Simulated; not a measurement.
## HCl: geometry relaxation

System: HCl.
Method: RKS PBE0-D4/def2-TZVP.

Figures and captions count atoms from 1; the log counts them from 0 in places.

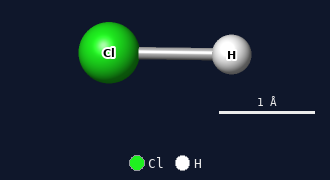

*The input geometry (ball-and-stick view, seen on its broad side).*

Bond lengths as drawn: Cl–H 1.30 Å.

**Input file**
```yaml
crystal:
  periodic: [false, false, false]
  atoms:
    - {symbol: Cl, position_ang: [2.341743, 0.086855, -1.719041]}
    - {symbol: H, position_ang: [1.334282, 0.436443, -0.982247]}
basis:
  gaussian: {orbitals: def2-TZVP}
hamiltonian: {xc: pbe0, dispersion: d4}
relax: {f_tol: 0.005, max_steps: 200}
```

Hardware: 4 threads of Intel Xeon @ 2.50GHz, 180 GiB of memory available, shared host.

Command:
```bash
dft run in.yaml --threads 4 --pin off --events-out ev --progress --plain --max-ram 9574MiB
```

**What the program printed**
```
Functional definition: PBE0
  name "PBE0"
  cite "Adamo & Barone, J. Chem. Phys. 110, 6158 (1999) doi:10.1063/1.478522"
  cite "Perdew, Burke & Ernzerhof, Phys. Rev. Lett. 77, 3865 (1996) doi:10.1103/PhysRevLett.77.3865"
  parent pbe
  parameter a = 0.25
  parameter kappa = 0.804
  parameter beta = 0.06672455060314922
  exchange = (1 - a)*pbe_x(kappa = kappa, mu = beta*pi^2/3) + a*exact_x
  correlation = pbe_c(beta = beta)
312 factors; their error is unknown
mean field evaluation 1: about -12535.0533 eV, gradient 9.4e0 eV
mean field evaluation 2: about -12535.1307 eV, gradient 8.8e0 eV
mean field evaluation 4: about -12535.2731 eV, gradient 2.3e-1 eV
mean field evaluation 8: about -12535.3117 eV, gradient 6.0e-4 eV
mean field -12535.31174969 eV, -460.6642100618 hartree, gradient 4.2e-5 eV, S^2 0.000000; 0 other end points of the search recorded, 0 dependent functions left out
the calculation of the forces begins
reference -12535.31176513 eV, -460.6642106290 hartree; 9, 9 occupied and 34, 34 virtual orbitals, 312 factors
relax step   1: F+E_penalty+E_count = -12535.31634110 eV  Δ(F+E_penalty+E_count) = +0.000e0 eV  max|allowed force component| = 4.153e-1 eV/Å  Δτ_max = 0.0000 Å  (21 SCF iters, accepted)
these checks for a lower state are left out or cut short: starts, cluster_reference, orbital_swaps, neighbouring_geometries, increment
312 factors; their error is unknown
mean field evaluation 16: about -12535.3157 eV, gradient 9.3e-6 eV
mean field -12535.31569641 eV, -460.6643551009 hartree, gradient 9.6e-6 eV, S^2 0.000000; 0 other end points of the search recorded, 0 dependent functions left out
the calculation of the forces begins
reference -12535.31571179 eV, -460.6643556661 hartree; 9, 9 occupied and 34, 34 virtual orbitals, 312 factors
relax step   2: F+E_penalty+E_count = -12535.32027975 eV  Δ(F+E_penalty+E_count) = -3.939e-3 eV  max|allowed force component| = 1.699e-1 eV/Å  Δτ_max = 0.0052 Å  (25 SCF iters, accepted)
these checks for a lower state are left out or cut short: starts, cluster_reference, orbital_swaps, neighbouring_geometries, increment
312 factors; their error is unknown
mean field -12535.31645795 eV, -460.6643830869 hartree, gradient 1.0e-5 eV, S^2 0.000000; 0 other end points of the search recorded, 0 dependent functions left out
the calculation of the forces begins
reference -12535.31647329 eV, -460.6643836507 hartree; 9, 9 occupied and 34, 34 virtual orbitals, 312 factors
relax step   3: F+E_penalty+E_count = -12535.32103570 eV  Δ(F+E_penalty+E_count) = -7.560e-4 eV  max|allowed force component| = 4.904e-3 eV/Å  Δτ_max = 0.0035 Å  (25 SCF iters, accepted)
312 factors; their error is unknown
mean field evaluation 32: about -12535.1428 eV, gradient 8.7e0 eV
```

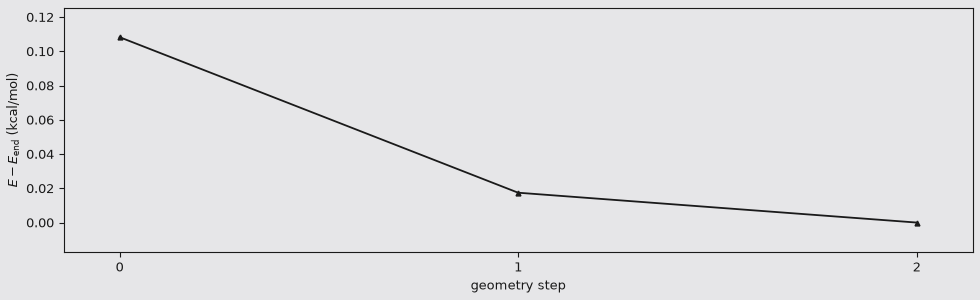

*Progress of the relaxation, step by step (the first geometry is step 0 here and step 1 in the log).*

The largest moves after the best rigid fit, 0.009 Å, are those of Cl1 and H2. By element the largest moves are Cl 0.009 Å, H 0.009 Å. Among the contacts that change: Cl1–H2 1.296 → 1.279 Å. Over 2 geometry steps the energy falls by 0.11 kcal/mol. Largest force component: 0.42 eV/Å at the start, 0.0049 eV/Å at the end. (Atoms are counted from 1 in the order of the input.)

```
mean field -12535.31645795 eV, -460.6643830869 hartree, gradient 1.0e-5 eV, S^2 0.000000; 1 other end points of the search recorded, 0 dependent functions left out
the calculation of the forces begins
reference -12535.31647329 eV, -460.6643836507 hartree; 9, 9 occupied and 34, 34 virtual orbitals, 312 factors
Total energy: -12535.32105104 eV, -460.6645518801 hartree
Atom 0 at     2.334944     0.089214    -1.714069 Å, force     0.004904    -0.001702    -0.003587 eV/Å
Atom 1 at     1.341081     0.434084    -0.987219 Å, force    -0.004904     0.001702     0.003587 eV/Å
Dipole moment:    -0.204088     0.070818     0.149257 e Å
```

**Trajectory as extended XYZ (Å, eV, eV/Å), 3 frames, from step=1 to step=3**
```
2
Properties=species:S:1:pos:R:3:forces:R:3 step=1 energy=-12535.31634
Cl    2.3417    0.0869   -1.7190   -0.4153   0.1441   0.3037
H     1.3343    0.4364   -0.9822    0.4153  -0.1441  -0.3037
2
Properties=species:S:1:pos:R:3:forces:R:3 step=2 energy=-12535.32028
Cl    2.3377    0.0883   -1.7161   -0.1699   0.0590   0.1242
H     1.3383    0.4350   -0.9852    0.1699  -0.0590  -0.1242
2
Properties=species:S:1:pos:R:3:forces:R:3 step=3 energy=-12535.32104
Cl    2.3349    0.0892   -1.7141    0.0049  -0.0017  -0.0036
H     1.3411    0.4341   -0.9872   -0.0049   0.0017   0.0036
```

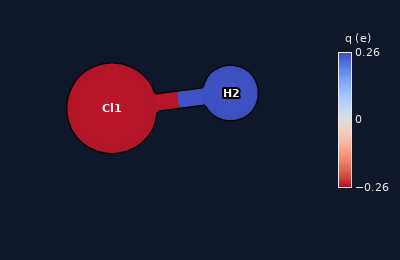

*Mulliken charges, as the colour of each atom (ball-and-stick view, seen at a tilt; atoms are numbered from 1 in the order of the input).*

By element: Cl −0.25 and H +0.25 e.

**Key numbers**

```csv
quantity,value
outcome,converged
total energy,−12535.3211 eV
mean-field energy,−12535.3165 eV
dispersion energy,−0.0046 eV
SCF solution under orbital rotations,stable
largest force (length of the vector) at the end,0.006 eV/Å
dipole moment,1.26 D
wall time,2 s (CPU time 3.5 s)
peak memory,0.58 GiB
```
